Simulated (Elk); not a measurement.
# TePb (Fm-3m): optical spectra by all-electron TDDFT kernels and BSE

Wanted: ε₂ and ε(0) of TePb (Fm-3m) at five levels, with cost.

Main program and level: Elk 11.2.3 (patched build); PBE with a scissors shift, linear response and BSE, all-electron APW+lo.

**1. The starting structure**

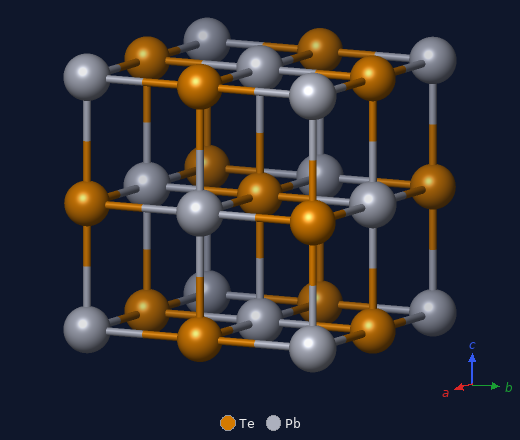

Start, viewed from a free direction; tellurium orange, lead light grey. This picture shows the conventional cell, with its axes. Some periodic images of atoms are drawn too.

The cell and positions come from the Crystallography Open Database and are kept as given unless a step says otherwise. Spin-orbit coupling is left out unless a step names it.

**2. Ground state**

elk.in

```
tasks
  0

xctype
  20

rgkmax
  8.5

gmaxvr
  18.0

lmaxapw
  10

lmaxo
  8

nxlo
  2

lorbcnd
  .true.

autolinengy
  .true.

tshift
  .false.

ngridk
  6 6 6

swidth
  0.0005

maxscl
  80

sppath
  './'

avec
  -0.0000000000 6.1057051087 6.1057051087
  6.1057051087 0.0000000000 6.1057051087
  6.1057051087 6.1057051087 0.0000000000

atoms
  2
  'Te.in'
  1
  0.5000000000 0.5000000000 0.5000000000
  'Pb.in'
  1
  0.0000000000 0.0000000000 0.0000000000
```

The run is started by

```bash
OMP_NUM_THREADS=16 elk > log
```

Numbers of over 12 decimals in the logs are rounded to 6 here.

The log of the run:

```text
┌─────────────────────────┐
│ Elk code version 11.2.3 │
└─────────────────────────┘

All units are atomic (Hartree, Bohr, etc.)

┌─────────────────────────────────────────────────┐
│ Ground-state run starting from atomic densities │
└─────────────────────────────────────────────────┘

Lattice vectors :
  -0.000000000       6.105705109       6.105705109
   6.105705109       0.000000000       6.105705109
   6.105705109       6.105705109       0.000000000

Reciprocal lattice vectors :
 -0.5145339642      0.5145339642      0.5145339642
  0.5145339642     -0.5145339642      0.5145339642
  0.5145339642      0.5145339642     -0.5145339642

Unit cell volume      :    455.2369142
Brillouin zone volume :   0.5448815896

Muffin-tin inner radius fraction :   0.1000000000E-01

Nuclei treated as point charges

Species : 1 (Te)
 parameters loaded from : Te.in
 name : tellurium
 nuclear charge    :   -52.00000000
 electronic charge :    52.00000000
 atomic mass :    232600.5708
 muffin-tin radius :    2.600000000
 number of radial points in muffin-tin :   1193
 inner part over the whole radius :   0.9992174838E-02
 number on inner part of muffin-tin    :    851
 approximate nuclear radius :   0.8944870508E-04
 number of mesh points to nuclear radius :    430
 atomic positions (lattice), magnetic fields (Cartesian) :
  1 :   0.50000000  0.50000000  0.50000000    0.00000000  0.00000000  0.00000000

Species : 2 (Pb)
 parameters loaded from : Pb.in
 name : lead
 nuclear charge    :   -82.00000000
 electronic charge :    82.00000000
 atomic mass :    377702.4943
 muffin-tin radius :    2.800000000
 number of radial points in muffin-tin :   1393
 inner part over the whole radius :   0.9993555083E-02
 number on inner part of muffin-tin    :   1001
 approximate nuclear radius :   0.1047603524E-03
 number of mesh points to nuclear radius :    525
 atomic positions (lattice), magnetic fields (Cartesian) :
  1 :   0.00000000  0.00000000  0.00000000    0.00000000  0.00000000  0.00000000

Total number of atoms per unit cell :    2
Total muffin-tin volume :    165.5744992
 ratio of muffin-tin to unit cell volume :   0.3637106176

Spin treatment :
 spin-unpolarised

Number of Bravais lattice symmetries :   48
Number of crystal symmetries         :   48
Crystal has inversion symmetry
Real symmetric eigensolver will be used

k-point grid :      6     6     6
k-point offset :    0.000000000       0.000000000       0.000000000
k-point set is reduced with full crystal symmetry group
Total number of k-points :       16

Muffin-tin radius times maximum |G+k| :    8.500000000
 using average radius
Maximum |G+k| for APW functions       :    3.148148148
Maximum (1/2)|G+k|²                   :    4.955418381
Maximum |G| for potential and density :    18.00000000
Constant for pseudocharge density :   13
 order of it for each species :   20  20
[...]
core electron kinetic       :      31261.999824759
 Coulomb                     :     -58718.144790010
 Coulomb potential           :     -47896.525362534
 nuclear-nuclear             :     -2150.4200064415
 electron-nuclear            :     -65272.550698005
 Hartree                     :      8704.8259144361
 Madelung                    :     -34769.882108743
 xc potential                :     -753.44989749290
 exchange                    :     -558.64758827856
 correlation                 :     -7.861113
 electron entropic           :    -0.10359317894296E-11
 total energy                :     -27726.231431314

Difference between fixed linearisation and Fermi energies (dlefe) :  -0.1788787175

Density of states at Fermi energy :   0.1998846642E-06
 (states/Hartree/unit cell)

Estimated indirect band gap :   0.2847988951E-01
 from k-point 4 to k-point 4
Estimated direct band gap   :   0.2847988951E-01
 at k-point 4

Charges :
 core                        :    104.0000000
 valence                     :    30.00000000
 interstitial                :    3.834974153
 muffin-tins (core leakage)
  species : 1 (Te)
   atom 1                    :    50.08056567     (  0.4024498072E-03)
  species : 2 (Pb)
   atom 1                    :    80.08446017     (  0.1218128276E-02)
 total in muffin-tins        :    130.1650258
 total calculated charge     :    133.9983226
 total charge                :    134.0000000
 error                       :   0.1677429192E-02

[... loops left out ...]

┌──────────────────┐
│ Loop number : 15 │
└──────────────────┘

Energies :
 Fermi                       :     0.197317
 sum of occupied eigenvalues :     -17075.825357695
 electron kinetic            :      31558.158694533
 core electron kinetic       :      31260.476424369
 Coulomb                     :     -58717.240993902
 Coulomb potential           :     -47893.108115164
 nuclear-nuclear             :     -2150.4200064415
 electron-nuclear            :     -65273.620581430
 Hartree                     :      8706.7995939691
 Madelung                    :     -34770.686936320
 xc potential                :     -740.87593706383
 exchange                    :     -558.65778797250
 correlation                 :     -7.862144
 electron entropic           :    -0.10359344219855E-11
 total energy                :     -27725.602231030

Difference between fixed linearisation and Fermi energies (dlefe) :  -0.1797665124

Density of states at Fermi energy :   0.1998849478E-06
 (states/Hartree/unit cell)

Estimated indirect band gap :   0.2679661476E-01
 from k-point 4 to k-point 4
Estimated direct band gap   :   0.2679661476E-01
 at k-point 4

Charges :
 core                        :    104.0000000
 valence                     :    30.00000000
 interstitial                :    3.806892968
 muffin-tins (core leakage)
  species : 1 (Te)
   atom 1                    :    49.97329302     (  0.4002710435E-03)
  species : 2 (Pb)
   atom 1                    :    80.21981401     (  0.1172802974E-02)
 total in muffin-tins        :    130.1931070
 total calculated charge     :    133.9983760
 total charge                :    134.0000000
 error                       :   0.1623983216E-02

┌──────────────────────────────┐
│ Self-consistent loop stopped │
└──────────────────────────────┘

Warning : core states of species 1 leak from the muffin-tin :   0.4002710435E-03

Warning : core states of species 2 leak from the muffin-tin :   0.1172802974E-02

Wrote STATE.OUT
```

Run time: 7.8 s. Hardware: 16 threads of Arm Neoverse V2, shared host; peak memory 0.46 GiB.

Gap 0.73 eV, least direct gap 0.73 eV on this mesh.

**3. TB09 potential**

The TB09 potential is fitted to give wider gaps than a GGA at the cost of a density functional; the difference of the two least direct gaps sets the scissors shift.

Edit elk.in of step 2 so:

```diff
@@ -4,3 +4,3 @@
 xctype
-  20
+  100 208 12
 
@@ -18,9 +18,3 @@
 
-nxlo
-  2
-
 lorbcnd
-  .true.
-
-autolinengy
   .true.
@@ -37,3 +31,12 @@
 maxscl
-  80
+  35
+
+mixtype
+  3
+
+epspot
+  1.e-5
+
+epsengy
+  1.0
```

The run is started by

```bash
OMP_NUM_THREADS=16 elk > log
```

The log of the run:

```text
┌─────────────────────────┐
│ Elk code version 11.2.3 │
└─────────────────────────┘

All units are atomic (Hartree, Bohr, etc.)

┌─────────────────────────────────────────────────┐
│ Ground-state run starting from atomic densities │
└─────────────────────────────────────────────────┘

Lattice vectors :
  -0.000000000       6.105705109       6.105705109
   6.105705109       0.000000000       6.105705109
   6.105705109       6.105705109       0.000000000

Reciprocal lattice vectors :
 -0.5145339642      0.5145339642      0.5145339642
[...]
species : 2 (Pb)
   atom 1                    :    80.17880652     (  0.1124932450E-02)
 total in muffin-tins        :    130.2181397
 total calculated charge     :    133.9984344
 total charge                :    134.0000000
 error                       :   0.1565623884E-02

Tran-Blaha '09 constant c :    1.203911916

┌──────────────────────────────┐
│ Self-consistent loop stopped │
└──────────────────────────────┘

Warning : core states of species 1 leak from the muffin-tin :   0.3831918623E-03

Warning : core states of species 2 leak from the muffin-tin :   0.1124932450E-02

Wrote STATE.OUT
[key lines of the parts left out:]
total energy                :     -27158.716039850
```

It took 40 s on 16 threads; peak memory 0.56 GiB.

Gap 1.11 eV, least direct gap 1.11 eV on this mesh. The potential's own target was not met, but the gap had settled. The shift taken is 0.381 eV.

**4. Shifted mesh for spectra**

Spectra converge faster on a mesh shifted off the symmetry points, so the states are solved again there.

Edit elk.in of step 3 so:

```diff
@@ -4,3 +4,3 @@
 xctype
-  100 208 12
+  20
 
@@ -18,3 +18,9 @@
 
+nxlo
+  2
+
 lorbcnd
+  .true.
+
+autolinengy
   .true.
@@ -24,4 +30,7 @@
 
+spinorb
+  .true.
+
 ngridk
-  6 6 6
+  4 4 4
 
@@ -31,12 +40,9 @@
 maxscl
-  35
+  80
 
-mixtype
-  3
+vkloff
+  0.05 0.15 0.25
 
-epspot
-  1.e-5
-
-epsengy
-  1.0
+nempty
+  10
```

The run is started by

```bash
OMP_NUM_THREADS=16 elk > log
```

The log of the run:

```text
┌─────────────────────────┐
│ Elk code version 11.2.3 │
└─────────────────────────┘

All units are atomic (Hartree, Bohr, etc.)

┌─────────────────────────────────────────────────┐
│ Ground-state run starting from atomic densities │
└─────────────────────────────────────────────────┘

Lattice vectors :
  -0.000000000       6.105705109       6.105705109
   6.105705109       0.000000000       6.105705109
   6.105705109       6.105705109       0.000000000

Reciprocal lattice vectors :
 -0.5145339642      0.5145339642      0.5145339642
[...]
species : 1 (Te)
   atom 1                    :  -0.4294566690E-25 -0.1210885544E-24 -0.1502404357E-24
  species : 2 (Pb)
   atom 1                    :  -0.2399338450E-23  0.1817762547E-23  0.7687080471E-25
 total in muffin-tins        :  -0.2442284117E-23  0.1696673993E-23 -0.7336963101E-25
 total moment                :  -0.2483954001E-23  0.2220990712E-23 -0.3471936717E-24

┌──────────────────────────────┐
│ Self-consistent loop stopped │
└──────────────────────────────┘

Warning : core states of species 1 leak from the muffin-tin :   0.3998874627E-03

Warning : core states of species 2 leak from the muffin-tin :   0.1173525576E-02

Wrote STATE.OUT
[key lines of the parts left out:]
total energy                :     -27725.612848212
```

Run time: 45 s. Hardware: 16 threads; peak memory 1.5 GiB; 8.9 min of CPU time.

Gap 0.53 eV, least direct gap 0.53 eV on this mesh.

**5. Independent particles**

The simplest spectrum: a sum over transitions, no local fields.

Edit elk.in of step 4 so:

```diff
@@ -1,3 +1,4 @@
 tasks
-  0
+  120
+  121
 
@@ -36,8 +37,2 @@
 
-swidth
-  0.0005
-
-maxscl
-  80
-
 vkloff
@@ -47,2 +42,20 @@
   10
+
+swidth
+  0.00551
+
+scissor
+  0.01399
+
+gmaxrf
+  2.5
+
+wplot
+  202 100 0
+  0.0 0.3715
+
+optcomp
+  1 1
+  2 2
+  3 3
```

The run is started by

```bash
OMP_NUM_THREADS=16 elk > log
```

The log of the run:

```text
┌─────────────────────────────────┐
│ Elk code version 11.2.3 started │
└─────────────────────────────────┘

Info(readinput): the functional depends on the density's gradient
 muffin-tin radial points multiplied by    2.00000
 (not where nrmtscf is given)

┌────────────────────┐
│ Current task : 120 │
└────────────────────┘

Warning(chksvso): spin-orbit splittings by the second variation are low [figures from our tests cut]: local-orbitals by j (lorbdm 7 and 8, zora) mend levels alone

Warning(init1): few empty states an atom for a second variation :    10.00000000
[...]
Warning(chksvso): spin-orbit splittings by the second variation are low [figures from our tests cut]: local-orbitals by j (lorbdm 7 and 8, zora) mend levels alone

Warning(init1): few empty states an atom for a second variation :    10.00000000
 they are its basis, with spin, DFT+U, afieldc (12 by default), in Hartree-Fock and RDMFT; 30 and more for pressures
Info(dielectric): 1 of 64 k-points
Info(dielectric): 2 of 64 k-points
[... further progress lines ...]

Info(dielectric):
 dielectric tensor written to EPSILON_ij.OUT
 optical conductivity written to SIGMA_ij.OUT
 for components
  i = 1, j = 1
  i = 2, j = 2
  i = 3, j = 3

┌──────────────────┐
│ Elk code stopped │
└──────────────────┘
```

Elapsed: 4.5 s, on 16 threads; peak memory 0.54 GiB; 34 s of CPU time.

ε(0) = 41.31, tallest peak 56.5 at 1.90 eV.

**6. RPA with local fields**

Local fields come in through the Hartree kernel.

Edit elk.in of step 5 so:

```diff
@@ -1,4 +1,3 @@
 tasks
-  120
-  121
+  320
 
@@ -50,3 +49,3 @@
 gmaxrf
-  2.5
+  1.5
 
@@ -60,2 +59,5 @@
   3 3
+
+fxctype
+  1
```

The run is started by

```bash
OMP_NUM_THREADS=16 elk > log
```

The log of the run:

```text
┌─────────────────────────────────┐
│ Elk code version 11.2.3 started │
└─────────────────────────────────┘

Info(readinput): the functional depends on the density's gradient
 muffin-tin radial points multiplied by    2.00000
 (not where nrmtscf is given)

┌────────────────────┐
│ Current task : 320 │
└────────────────────┘

Warning(chksvso): spin-orbit splittings by the second variation are low [figures from our tests cut]: local-orbitals by j (lorbdm 7 and 8, zora) mend levels alone

Warning(init1): few empty states an atom for a second variation :    10.00000000
[...]
Info(tddftlr): 1 of 64 k-points
Info(tddftlr): 7 of 64 k-points
[... further progress lines ...]

Info(tddftlr):
 Dielectric tensor written to EPSILON_TDDFT_ij.OUT
 Inverse written to EPSINV_TDDFT_ij.OUT
 Macroscopic part written to EPSM_TDDFT_ij.OUT
 for components
  i = 1, j = 1
  i = 2, j = 2
  i = 3, j = 3

 Faraday angle parameters Δδ and Δβ written to FARADAY.OUT
 MOKE Kerr angle written to KERR_TDDFT.OUT
 Magnetic linear dichroism (MLD) spectrum written to MLD.OUT

 Note that the q-vector is zero and therefore the head of the
 tensor is a 3 × 3 matrix and the wings are 3 × ngrf matrices

┌──────────────────┐
│ Elk code stopped │
└──────────────────┘
```

Wall time 9.9 s (16 threads); peak memory 0.72 GiB.

ε(0) = 40.25, tallest peak 54.9 at 1.90 eV.

**7. Bootstrap kernel**

The bootstrap kernel is long-ranged and tied to the screening, and can bind an exciton.

Edit elk.in of step 6 so:

```diff
@@ -61,3 +61,3 @@
 fxctype
-  1
+  210
```

The run is started by

```bash
OMP_NUM_THREADS=16 elk > log
```

The log of the run:

```text
┌─────────────────────────────────┐
│ Elk code version 11.2.3 started │
└─────────────────────────────────┘

Info(readinput): the functional depends on the density's gradient
 muffin-tin radial points multiplied by    2.00000
 (not where nrmtscf is given)

┌────────────────────┐
│ Current task : 320 │
└────────────────────┘

Warning(chksvso): spin-orbit splittings by the second variation are low [figures from our tests cut]: local-orbitals by j (lorbdm 7 and 8, zora) mend levels alone

Warning(init1): few empty states an atom for a second variation :    10.00000000
[...]
Info(tddftlr): 1 of 64 k-points
Info(tddftlr): 5 of 64 k-points
[... further progress lines ...]

Info(tddftlr):
 Dielectric tensor written to EPSILON_TDDFT_ij.OUT
 Inverse written to EPSINV_TDDFT_ij.OUT
 Macroscopic part written to EPSM_TDDFT_ij.OUT
 for components
  i = 1, j = 1
  i = 2, j = 2
  i = 3, j = 3

 Faraday angle parameters Δδ and Δβ written to FARADAY.OUT
 MOKE Kerr angle written to KERR_TDDFT.OUT
 Magnetic linear dichroism (MLD) spectrum written to MLD.OUT

 Note that the q-vector is zero and therefore the head of the
 tensor is a 3 × 3 matrix and the wings are 3 × ngrf matrices

┌──────────────────┐
│ Elk code stopped │
└──────────────────┘
```

Wall time 10 s (16 threads); peak memory 0.72 GiB; 2 min of CPU time.

ε(0) = 41.18, tallest peak 55.6 at 1.90 eV.

**8. Adiabatic LDA kernel**

A local kernel lacks the 1/q² term that binds excitons in a solid.

Edit elk.in of step 7 so:

```diff
@@ -61,3 +61,3 @@
 fxctype
-  210
+  3
```

The run is started by

```bash
OMP_NUM_THREADS=16 elk > log
```

The log of the run:

```text
┌─────────────────────────────────┐
│ Elk code version 11.2.3 started │
└─────────────────────────────────┘

Info(readinput): the functional depends on the density's gradient
 muffin-tin radial points multiplied by    2.00000
 (not where nrmtscf is given)

┌────────────────────┐
│ Current task : 320 │
└────────────────────┘

Warning(chksvso): spin-orbit splittings by the second variation are low [figures from our tests cut]: local-orbitals by j (lorbdm 7 and 8, zora) mend levels alone

Warning(init1): few empty states an atom for a second variation :    10.00000000
[...]
Info(tddftlr): 1 of 64 k-points
Info(tddftlr): 3 of 64 k-points
[... further progress lines ...]

Info(tddftlr):
 Dielectric tensor written to EPSILON_TDDFT_ij.OUT
 Inverse written to EPSINV_TDDFT_ij.OUT
 Macroscopic part written to EPSM_TDDFT_ij.OUT
 for components
  i = 1, j = 1
  i = 2, j = 2
  i = 3, j = 3

 Faraday angle parameters Δδ and Δβ written to FARADAY.OUT
 MOKE Kerr angle written to KERR_TDDFT.OUT
 Magnetic linear dichroism (MLD) spectrum written to MLD.OUT

 Note that the q-vector is zero and therefore the head of the
 tensor is a 3 × 3 matrix and the wings are 3 × ngrf matrices

┌──────────────────┐
│ Elk code stopped │
└──────────────────┘
```

Run time: 13 s. Hardware: 16 threads; peak memory 0.72 GiB; 2 min of CPU time.

ε(0) = 40.45, tallest peak 55.1 at 1.90 eV.

**9. Inverse dielectric matrix**

The static inverse dielectric matrix screens the electron-hole attraction in the next steps.

Edit elk.in of step 8 so:

```diff
@@ -1,3 +1,3 @@
 tasks
-  320
+  180
 
@@ -49,3 +49,3 @@
 gmaxrf
-  1.5
+  2.5
 
@@ -59,5 +59,2 @@
   3 3
-
-fxctype
-  3
```

The run is started by

```bash
OMP_NUM_THREADS=16 elk > log
```

The log of the run:

```text
┌─────────────────────────────────┐
│ Elk code version 11.2.3 started │
└─────────────────────────────────┘

Info(readinput): the functional depends on the density's gradient
 muffin-tin radial points multiplied by    2.00000
 (not where nrmtscf is given)

┌────────────────────┐
│ Current task : 180 │
└────────────────────┘

Warning(chksvso): spin-orbit splittings by the second variation are low [figures from our tests cut]: local-orbitals by j (lorbdm 7 and 8, zora) mend levels alone

Warning(init1): few empty states an atom for a second variation :    10.00000000
 they are its basis, with spin, DFT+U, afieldc (12 by default), in Hartree-Fock and RDMFT; 30 and more for pressures

Info(epsinv): 1 of 8 q-points
Info(epsinv): 2 of 8 q-points
[... further progress lines ...]

Info(writeepsinv):
 inverse RPA dielectric function, ϵ⁻¹(G,G',q,w), written to EPSINV.OUT

┌──────────────────┐
│ Elk code stopped │
└──────────────────┘
```

Run time: 2 min. Hardware: 16 threads; peak memory 0.73 GiB; 30 min of CPU time.

(Part 1 of 2 ends here.)

[Paths, hosts, dates, memory and timing lines, banners, echoed tables and standing remarks are left out of the program output.]

[Logs are printed without paths, hosts, clocks, repeated set-up lines and the standing remarks that a program may print on its own settings, such as how far it seeks lower states.]

[Runs of the session that timed out or met a known fault of the program may be left out.]

[Hosts, paths, dates, database ids (printed as entryN), source tags and the programs' standing remarks are cut or masked in the printed files.]
